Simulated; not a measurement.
## Al_Ti in K2TiF6 (P-3m1), charge −1

How does the lattice of K2TiF6 (P-3m1) respond to Al_Ti at charge −1, and which states lie at the filling edge? The model is a cell of 54 host atoms with 1 Ti taken out and 1 Al put in.

Main program and level: unnamed code; plane-wave PAW DFT, PBEsol; relaxation and single points of a defect supercell at fixed charge in a uniform background.

## (1) The structure

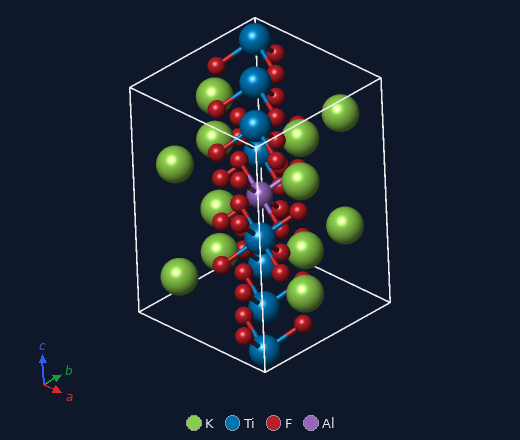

The starting structure, seen slightly off an axis (potassium green, titanium blue, fluorine red, aluminium purple). Some periodic images of atoms are drawn too.

The cell holds 54 atoms: 12 K, 5 Ti, 36 F and 1 Al. Its edges and angles: a = 9.892 Å, b = 9.892 Å, c = 9.271 Å, α = 90.0°, β = 90.0°, γ = 120.0°. It derives from K2TiF6 (space group P-3m1). Nearest the centre at fractional (0.333, 0.667, 0.500): Al35 at 0.00 Å, F47 at 1.87 Å, F49 at 1.87 Å, F16 at 1.87 Å, F53 at 1.87 Å, F11 at 1.87 Å, F14 at 1.87 Å, K1 at 3.58 Å. The cell carries charge −1.

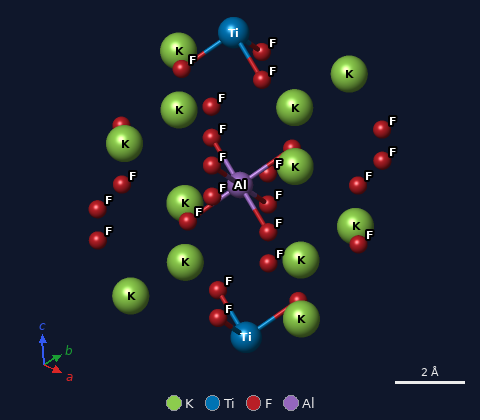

The atoms within 5 Å of the centre.

Screening for the image-charge correction: ε∞ = (2.35, 2.35, 2.30), ε0 = (9.46, 9.46, 10.69), from a response run on this crystal (DFPT, PBEsol) at that run's own cell.

The cell's shortest repeat is 9.3 Å.

## (2) Relaxation, PBEsol

Each atom starts 0.05 Å or so off its site in a random direction: a symmetric start keeps its symmetry, and would miss off-centre moves and Jahn–Teller distortions. Forces are taken at one point at (¼, ¼, ¼). The cell holds 1 electron more than the neutral one, with a uniform background that keeps it neutral on the whole.

Input file qm1.relax/input.yaml:

```yaml
crystal:
  lattice:
    - [8.56710139, 4.94621829, 0.0]
    - [-8.56710139, 4.94621829, 0.0]
    - [0.0, 0.0, 9.27079575]
  atoms:
    - { symbol: K, position: [0.0, 0.66666667, 0.34990606] }
    - { symbol: K, position: [0.33333333, 0.33333333, 0.34990606] }
    - { symbol: K, position: [0.66666667, 0.0, 0.34990606] }
    - { symbol: K, position: [0.0, 0.33333333, 0.15009394] }
    - { symbol: K, position: [0.33333333, 0.0, 0.15009394] }
    - { symbol: K, position: [0.66666667, 0.66666667, 0.15009394] }
    - { symbol: Ti, position: [0.0, 0.0, 0.0] }
    - { symbol: Ti, position: [0.33333333, 0.66666667, 0.0] }
    - { symbol: Ti, position: [0.66666667, 0.33333333, 0.0] }
    - { symbol: F, position: [0.15707123, 0.0, 0.38727706] }
    - { symbol: F, position: [0.49040457, 0.66666667, 0.38727706] }
    - { symbol: F, position: [0.8237379, 0.33333333, 0.38727706] }
    - { symbol: F, position: [0.0, 0.15707123, 0.38727706] }
    - { symbol: F, position: [0.33333333, 0.8237379, 0.38727706] }
    - { symbol: F, position: [0.66666667, 0.49040457, 0.38727706] }
    - { symbol: F, position: [0.1762621, 0.50959543, 0.38727706] }
    - { symbol: F, position: [0.50959543, 0.1762621, 0.38727706] }
    - { symbol: F, position: [0.84292877, 0.84292877, 0.38727706] }
    - { symbol: F, position: [0.15707123, 0.15707123, 0.11272294] }
    - { symbol: F, position: [0.49040457, 0.8237379, 0.11272294] }
    - { symbol: F, position: [0.8237379, 0.49040457, 0.11272294] }
    - { symbol: F, position: [0.1762621, 0.66666667, 0.11272294] }
    - { symbol: F, position: [0.50959543, 0.33333333, 0.11272294] }
    - { symbol: F, position: [0.84292877, 0.0, 0.11272294] }
    - { symbol: F, position: [0.0, 0.84292877, 0.11272294] }
    - { symbol: F, position: [0.33333333, 0.50959543, 0.11272294] }
    - { symbol: F, position: [0.66666667, 0.1762621, 0.11272294] }
    - { symbol: K, position: [0.0, 0.66666667, 0.84990606] }
    - { symbol: K, position: [0.33333333, 0.33333333, 0.84990606] }
    - { symbol: K, position: [0.66666667, 0.0, 0.84990606] }
    - { symbol: K, position: [0.0, 0.33333333, 0.65009394] }
    - { symbol: K, position: [0.33333333, 0.0, 0.65009394] }
    - { symbol: K, position: [0.66666667, 0.66666667, 0.65009394] }
    - { symbol: Ti, position: [0.0, 0.0, 0.5] }
    - { symbol: Al, position: [0.33333333, 0.66666667, 0.5] }
    - { symbol: Ti, position: [0.66666667, 0.33333333, 0.5] }
    - { symbol: F, position: [0.15707123, 0.0, 0.88727706] }
    - { symbol: F, position: [0.49040457, 0.66666667, 0.88727706] }
    - { symbol: F, position: [0.8237379, 0.33333333, 0.88727706] }
    - { symbol: F, position: [0.0, 0.15707123, 0.88727706] }
    - { symbol: F, position: [0.33333333, 0.8237379, 0.88727706] }
    - { symbol: F, position: [0.66666667, 0.49040457, 0.88727706] }
    - { symbol: F, position: [0.1762621, 0.50959543, 0.88727706] }
    - { symbol: F, position: [0.50959543, 0.1762621, 0.88727706] }
    - { symbol: F, position: [0.84292877, 0.84292877, 0.88727706] }
    - { symbol: F, position: [0.15707123, 0.15707123, 0.61272294] }
    - { symbol: F, position: [0.49040457, 0.8237379, 0.61272294] }
    - { symbol: F, position: [0.8237379, 0.49040457, 0.61272294] }
    - { symbol: F, position: [0.1762621, 0.66666667, 0.61272294] }
    - { symbol: F, position: [0.50959543, 0.33333333, 0.61272294] }
    - { symbol: F, position: [0.84292877, 0.0, 0.61272294] }
    - { symbol: F, position: [0.0, 0.84292877, 0.61272294] }
    - { symbol: F, position: [0.33333333, 0.50959543, 0.61272294] }
    - { symbol: F, position: [0.66666667, 0.1762621, 0.61272294] }
  host:
    repeats: [1, 1, 2]
    atoms:
      - { symbol: K, position: [0.0, 0.66666667, 0.69981213] }
      - { symbol: K, position: [0.33333333, 0.33333333, 0.69981213] }
      # ... 25 more atoms of the perfect host
total_charge: -1
basis:
  ecutwfc: 420
  xc_grid: 2
hamiltonian:
  xc: pbesol
kpoints:
  mp_grid: { grid: [1, 1, 1], shift: [0.25, 0.25, 0.25] }
scf:
  occupations: { method: fixed }
  max_iter: 80
output:
  forces: true
  charged_corrections:
    epsilon: [2.35, 2.35, 2.3]
    static_epsilon: [9.46, 9.46, 10.69]
    defect_position: [0.333333, 0.666667, 0.5]
relax:
  f_tol: 0.02
  max_steps: 80
  random_displacement: { amplitude: 0.05, seed: 3043 }
checkpoint:
  write: "../qm1.relax.run"
  compress: false
  write_wavefunctions: true
  write_every: 100000
```

Run with:

```sh
$ dft run input.yaml --threads 4 --pin off --max-ram 7536MiB --backend cpu --events-out ev --progress --plain --runs-dir out
```

Numbers of over 12 decimals in the logs are rounded to 6 here.

Log:

```text
[... repeated set-up lines and file paths are left out, and long positions are rounded to six places ...]
Engine: dft, aarch64-unknown-linux-gnu
Pseudopotentials: kind: paw
Pseudopotential: K, paw, valence charge 9, recommended cutoff 420 eV (normal), K.paw
Pseudopotential: Ti, paw, valence charge 12, recommended cutoff 420 eV (normal), Ti.paw
Pseudopotential: F, paw, valence charge 7, recommended cutoff 420 eV (normal), F.paw
Pseudopotential: Al, paw, valence charge 3, recommended cutoff 420 eV (normal), Al.paw
Functional definition: PBEsol
  exchange = pbesol_x
  correlation = pbesol_c
Crystal: 54 atoms, lattice volume = 785.695 Å³
Basis set: ecut = 420 eV, 15427 PW (Γ), exchange–correlation on 144×144×128 points (8 copies of the dense FFT grid, shifted against one another)
Bands: 266, of which v1, the nominal top of the filled ones, is band 212 counted from 1 (211 counted from 0)
Symmetry: 1 space group operations
k-points: 1
Non-local potential: K, projectors of the file, l = 0: 3, l = 1: 2, l = 2: 2
Non-local potential: Ti, projectors of the file, l = 0: 3, l = 1: 2, l = 2: 3, l = 3: 1
Non-local potential: F, projectors of the file, l = 0: 2, l = 1: 2, l = 2: 1
Non-local potential: Al, projectors of the file, l = 0: 2, l = 1: 2, l = 2: 1
PAW form: soft (Blöchl's): semilocal exchange-correlation on the pseudo side does not see the compensation charge
PAW frozen core: K, regenerated for the run's functional, and the local potential with it (the file was generated under x = pbe(κ = 0.804, μ = 0.219515), c = pbe(β = 0.066725))
PAW frozen core: Ti, regenerated for the run's functional, and the local potential with it (the file was generated under x = pbe(κ = 0.804, μ = 0.219515), c = pbe(β = 0.066725))
PAW frozen core: F, regenerated for the run's functional, and the local potential with it (the file was generated under x = pbe(κ = 0.804, μ = 0.219515), c = pbe(β = 0.066725))
PAW frozen core: Al, regenerated for the run's functional, and the local potential with it (the file was generated under x = pbe(κ = 0.804, μ = 0.219515), c = pbe(β = 0.066725))
PAW one-centre angular grid: K, 110 points (default); XC on 64 Gauss nodes
PAW one-centre angular grid: Ti, 590 points (default); XC on 64 Gauss nodes
PAW one-centre angular grid: F, 110 points (default); XC on 64 Gauss nodes
PAW one-centre angular grid: Al, 110 points (default); XC on 64 Gauss nodes
Initial density: superposition of atomic densities (neutral atoms scaled as one to the charged cell's electrons: chi_scale 0, normalization atom), corrected by the library's trained network
Initial wavefunctions: pseudopotential atomic-orbital guess
Functional: x = pbesol(κ = 0.804, μ = 0.123457), c = pbesol(β = 0.046)
SCF iter   1: F=—  HF=-59972.061275 eV  |F-HF|=—  |Δ(HF+E_count)|=         —  Δρ=1.78e-2  dr2=1.55e0  ethr=1.77e-3  ⟨swp⟩=4.0  Hψ=862  notcnv=0  defer=48
preconditioner: auto → Resta (q_TF=auto, 2.462 Å⁻¹)  ε∞=3.8  [insulator: Δε(μ)=3.097 eV  Ē_g=14.995 eV  n_scr=198 (ndim 8)  ℏωp=25.1 eV  f_vac=0.078  ε∞_Penn≈3.8]
SCF iter   2: F=—  HF=-59971.644494 eV  |F-HF|=—  |Δ(HF+E_count)|=   4.17e-1  Δρ=5.12e-3  dr2=2.27e-1  ethr=3.65e-4  ⟨swp⟩=2.0  Hψ=466  notcnv=0  defer=48
SCF iter   3: F=—  HF=-59971.602595 eV  |F-HF|=—  |Δ(HF+E_count)|=   4.19e-2  Δρ=1.76e-3  dr2=3.21e-2  ethr=5.34e-5  ⟨swp⟩=3.0  Hψ=433  notcnv=0  defer=52
SCF iter   4: F=—  HF=-59971.598052 eV  |F-HF|=—  |Δ(HF+E_count)|=   4.54e-3  Δρ=7.79e-4  dr2=7.77e-3  ethr=7.57e-6  ⟨swp⟩=3.0  Hψ=330  notcnv=0  defer=52
SCF iter   5: F=—  HF=-59971.597158 eV  |F-HF|=—  |Δ(HF+E_count)|=   8.94e-4  Δρ=3.56e-4  dr2=1.51e-3  ethr=1.83e-6  ⟨swp⟩=2.0  Hψ=418  notcnv=0  defer=52
SCF iter   6: F=—  HF=-59971.596928 eV  |F-HF|=—  |Δ(HF+E_count)|=   2.31e-4  Δρ=1.42e-4  dr2=2.47e-4  ethr=3.56e-7  ⟨swp⟩=2.0  Hψ=388  notcnv=0  defer=52
SCF iter   7: F=—  HF=-59971.596922 eV  |F-HF|=—  |Δ(HF+E_count)|=   5.74e-6  Δρ=1.15e-4  dr2=1.04e-4  ethr=5.82e-8  ⟨swp⟩=2.0  Hψ=491  notcnv=0  defer=52
SCF iter   8: F=-59971.596906 eV  HF=-59971.596906 eV  |F-HF|=3.95e-7  |Δ(HF+E_count)|=   1.59e-5  Δρ=2.89e-5  dr2=7.44e-6  ethr=2.36e-9  ⟨swp⟩=2.0  Hψ=903  notcnv=0
SCF 1 converged in 8 iterations: F = -59971.596906 eV  dr2 = 7.44e-6
  greatest PAW one-centre occupation: 0.999 electrons in one spin orbital (limit 2), on the Ti atom at site 33 (counted from 0), in its partial waves of l = 0
relax step   1: F+E_penalty+E_count = -59971.59690569 eV  Δ(F+E_penalty+E_count) = +0.000e0 eV  max|allowed force component| = 1.576e0 eV/Å  Δτ_max = 0.0000 Å  (8 SCF iters, dr2 threshold 1.00e-5 eV, accepted)
[... the SCF cycles and remarks between the steps are left out from here to the last step ...]
relax step   2: F+E_penalty+E_count = -59972.35244538 eV  Δ(F+E_penalty+E_count) = -7.555e-1 eV  max|allowed force component| = 8.535e-1 eV/Å  Δτ_max = 0.1969 Å  (8 SCF iters, dr2 threshold 1.00e-4 eV, accepted)
relax step   3: F+E_penalty+E_count = -59972.56709451 eV  Δ(F+E_penalty+E_count) = -2.146e-1 eV  max|allowed force component| = 2.961e-2 eV/Å  Δτ_max = 0.0949 Å  (7 SCF iters, dr2 threshold 4.55e-5 eV, accepted)
relax step   4: F+E_penalty+E_count = -59972.56710105 eV  Δ(F+E_penalty+E_count) = -6.548e-6 eV  max|allowed force component| = 2.924e-2 eV/Å  Δτ_max = 0.0000 Å  (5 SCF iters, accepted)
SCF iter   1: F=—  HF=-59972.573219 eV  |F-HF|=—  |Δ(HF+E_count)|=         —  Δρ=1.44e-3  dr2=1.10e-2  ethr=4.34e-5  ⟨swp⟩=5.0  Hψ=633  notcnv=0  defer=47
SCF iter   2: F=—  HF=-59972.570152 eV  |F-HF|=—  |Δ(HF+E_count)|=   3.07e-3  Δρ=6.59e-4  dr2=2.05e-3  ethr=2.58e-6  ⟨swp⟩=2.0  Hψ=319  notcnv=0  defer=44
SCF iter   3: F=—  HF=-59972.569667 eV  |F-HF|=—  |Δ(HF+E_count)|=   4.84e-4  Δρ=2.47e-4  dr2=3.67e-4  ethr=4.83e-7  ⟨swp⟩=2.0  Hψ=362  notcnv=0  defer=39
SCF iter   4: F=—  HF=-59972.569594 eV  |F-HF|=—  |Δ(HF+E_count)|=   7.36e-5  Δρ=8.18e-5  dr2=4.36e-5  ethr=8.65e-8  ⟨swp⟩=2.0  Hψ=387  notcnv=0  defer=39
SCF iter   5: F=—  HF=-59972.569339 eV  |F-HF|=—  |Δ(HF+E_count)|=   2.55e-4  Δρ=3.51e-5  dr2=9.44e-6  ethr=1.03e-8  ⟨swp⟩=2.0  Hψ=352  notcnv=0  defer=39
SCF iter   6: F=—  HF=-59972.569338 eV  |F-HF|=—  |Δ(HF+E_count)|=   3.16e-7  Δρ=1.77e-5  dr2=2.30e-6  ethr=2.23e-9  ⟨swp⟩=2.0  Hψ=426  notcnv=0  defer=39
SCF iter   7: F=—  HF=-59972.569339 eV  |F-HF|=—  |Δ(HF+E_count)|=   2.20e-7  Δρ=5.00e-6  dr2=2.12e-7  ethr=5.42e-10  ⟨swp⟩=2.0  Hψ=310  notcnv=0  defer=39
SCF iter   8: F=-59972.569339 eV  HF=-59972.569339 eV  |F-HF|=5.86e-9  |Δ(HF+E_count)|=   1.11e-7  Δρ=2.21e-6  dr2=3.11e-8  ethr=2.36e-11  ⟨swp⟩=4.0  Hψ=703  notcnv=0
SCF 5 converged in 8 iterations: F = -59972.569339 eV  dr2 = 3.11e-8
relax step   5: F+E_penalty+E_count = -59972.56933866 eV  Δ(F+E_penalty+E_count) = -2.238e-3 eV  max|allowed force component| = 3.951e-3 eV/Å  Δτ_max = 0.0248 Å  (8 SCF iters, accepted)
NSCF: frozen V_eff on 1 k-points
the band table was solved once a step of the walk had ended and its energy, with any forces and stress, was formed, with the checks that follow a solve (1124 applications of the Hamiltonian). They found nothing against the state; [...]
SCF converged after 8 iterations
Free energy (F): -59972.569339 eV
Harris-Foulkes:  -59972.569339 eV  (|F-HF|=5.86e-9)
Internal energy: -59972.569339 eV  (E = F + TS)
E sigma→0 (E₀):  -59972.569339 eV
Fermi energy:    2.361076 eV
--- Per-component energies (eV) ---
  E_band       = -3798.826754
  E_kinetic    = 11866.454440
  E_local      = -35253.013729  (includes V_loc(G=0)·N_el)
  E_nonlocal   = 2838.398315
  E_hartree    = 13286.734311
  E_xc         = -4974.253085
  E_vxc        = -6275.721898  (∫ρ·V_xc dr)
  E_paw        = -21661.607417  (= ΣΔE_a)
  E_vpaw       = -3548.488733  (= ΣTr[D̂ρ^β])
  E_aug_tail   = 0.072836  (compensation charges beyond the density's cutoff)
  E_ewald      = -26078.893627
  E_core_change = 3.538617  (= ΣΔE_core)
  E_smearing   = -0.000000  (= −TS)
  E_closure    = -0.000000  (closes the sum)
  E_deformation_potential = -13.030990  (in the stress; not in F)
  Σ components = -59972.569339   (vs F -59972.569339, Δ=0.00e0)
--- Forces (eV/Å), atoms counted from 1 ---
  atom   1  K      0.00202037     0.00025778     0.00082324
  atom   2  K     -0.00086257     0.00059009    -0.00056440
  [... 8 atoms left out ...]
  atom  11  F      0.00004293     0.00010590    -0.00340760
  [... 2 atoms left out ...]
  atom  14  F     -0.00030554     0.00017005    -0.00336669
  [... 1 atom left out ...]
  atom  16  F     -0.00036721     0.00026352    -0.00257037
  [... 15 atoms left out ...]
  atom  32  K      0.00121634    -0.00053986    -0.00143458
  [... 2 atoms left out ...]
  atom  35  Al    -0.00052656     0.00010399     0.00395098
  [... 11 atoms left out ...]
  atom  47  F     -0.00019277     0.00057459     0.00262120
  [... 1 atom left out ...]
  atom  49  F     -0.00079936     0.00078331     0.00301098
  [... 3 atoms left out ...]
  atom  53  F      0.00053013    -0.00050590     0.00273984
  [... 1 atom left out ...]
  max |Σ_I F_I| component: 4.98e-6 eV/Å
--- Charged-cell corrections in eV (Makov–Payne, q = -1.000 e, ε = [9.460, 9.460, 10.690]) ---
  F (periodic)     = -59972.569339  (uncorrected; the corrections below are reported, never added to it)
  E_corr1          = +0.226330  (monopole, q²α_M/2ε̄L, of the cell on which ε is isotropic)
  F Makov-Payne    = -59972.343008  (F + E_corr1; no measured alignment; for a localised charge, not one spread in a band: unchecked)
  no potential alignment in this run, which stands beside a crystal: run the host's input off dft write-host-input, and read the two finished runs by dft place-levels (neither reads a slab, a wire or a sheet, whose cell leaves a vacuum)
--- Band table (eV) ---
  k-point 0: bands = ["-53.5673", "-53.5672", "-53.5036", "-53.4894", [... 258 left out ...] "12.9278", "13.0035", "13.0428", "13.0718"]
--- Relaxed structure (5 steps of the walk, 5 accepted, 0 SCFs on fresh bases) ---
  F+E_penalty+E_count = -59972.56933866 eV   max|allowed force component| = 3.951e-3 eV/Å
  atoms:
    - { symbol: K, position: [0.017851, 0.666643, 0.360383] }
    - { symbol: K, position: [0.333289, 0.351015, 0.360482] }
    [... 8 atoms left out ...]
    - { symbol: F, position: [0.487237, 0.666679, 0.389091] }
    [... 2 atoms left out ...]
    - { symbol: F, position: [0.333201, 0.820311, 0.389087] }
    [... 1 atom left out ...]
    - { symbol: F, position: [0.179574, 0.512645, 0.389005] }
    [... 15 atoms left out ...]
    - { symbol: K, position: [0.333311, -0.018158, 0.637552] }
    [... 2 atoms left out ...]
    - { symbol: Al, position: [0.333291, 0.666511, 0.498665] }
    [... 11 atoms left out ...]
    - { symbol: F, position: [0.486996, 0.820354, 0.608368] }
    [... 1 atom left out ...]
    - { symbol: F, position: [0.179333, 0.666327, 0.608275] }
    [... 3 atoms left out ...]
    - { symbol: F, position: [0.333398, 0.512749, 0.608306] }
    [... 1 atom left out ...]
```

Elapsed: 52 s, on 4 threads of Arm Neoverse V1, shared host; peak memory 1.5 GiB; 3.2 min of CPU time.

Step by step:

```tsv
step	energy less that of the first step (eV)	largest force component (eV/Å)
1	0.0000	1.5765
2	-0.7555	0.8535
3	-0.9702	0.0296
4	-0.9702	0.0292
5	-0.9724	0.0040
```

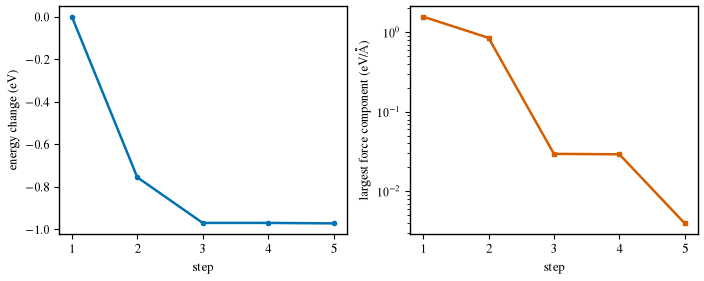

Energy and largest force along the relaxation.

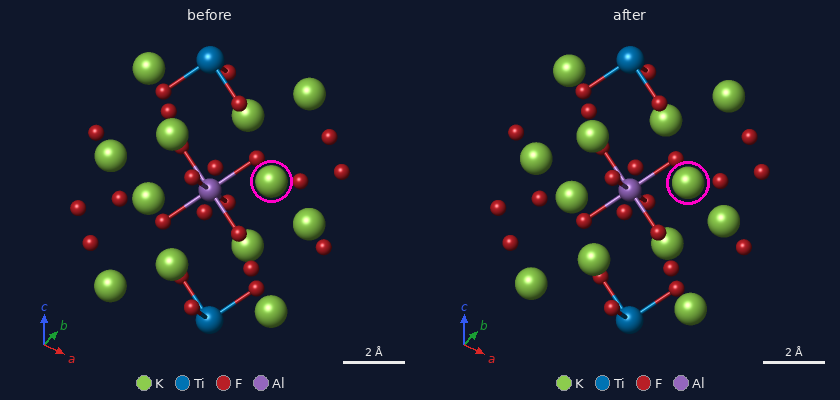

Before and after: the atoms that start within 5 Å of the centre. K33, which moves most, is ringed if it is among them.

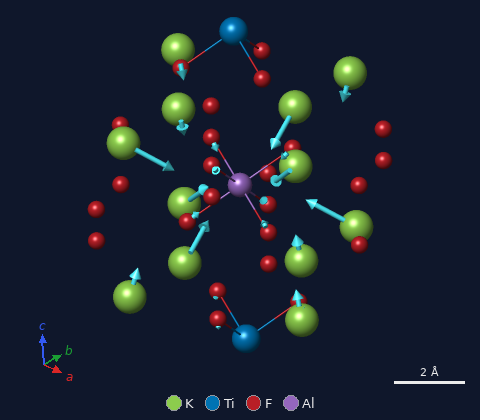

Displacements in the relaxation from the typed sites near the centre, exaggerated, the mean shift taken out; the longest in the cell stands for 0.21 Å.

The atoms that moved most (Å, from the sites as typed, ahead of the random displacement, the mean shift of all atoms taken out):

```tsv
atom	dx	dy	dz	length
K33	-0.154	-0.089	-0.110	0.209
K31	-0.002	0.177	-0.110	0.208
K32	0.154	-0.089	-0.107	0.208
K3	-0.001	-0.177	0.108	0.207
K2	-0.153	0.088	0.107	0.207
K1	0.152	0.089	0.106	0.205
K4	0.000	0.025	0.080	0.084
K29	-0.021	0.012	-0.080	0.084
```

The largest force component ends at 0.0040 eV/Å, within the tolerance of 0.02 eV/Å. The energy fell by 0.97 eV, counted from the randomly displaced start.

Neighbours of Al35 at the end:

```tsv
atom	distance (Å)
F16	1.830
F14	1.830
F47	1.830
F53	1.830
F11	1.830
F49	1.830
K2	3.374
K3	3.374
K31	3.374
K33	3.374
K1	3.374
K32	3.375
```

[end of part 1 of 2]

[Logs are printed without paths, hosts, clocks, repeated set-up lines and the standing remarks that a program may print on its own settings, such as how far it seeks lower states.]

[Hosts, paths, dates, database ids (printed as entryN), source tags and the programs' standing remarks are cut or masked in the printed files.]

[A defect's name tells the site on which it was built; relaxed atoms can leave that site.]

[For some hosts the program warned that the k-mesh of the response run may be too coarse for force constants and the static dielectric constant; such warnings are not shown here.]
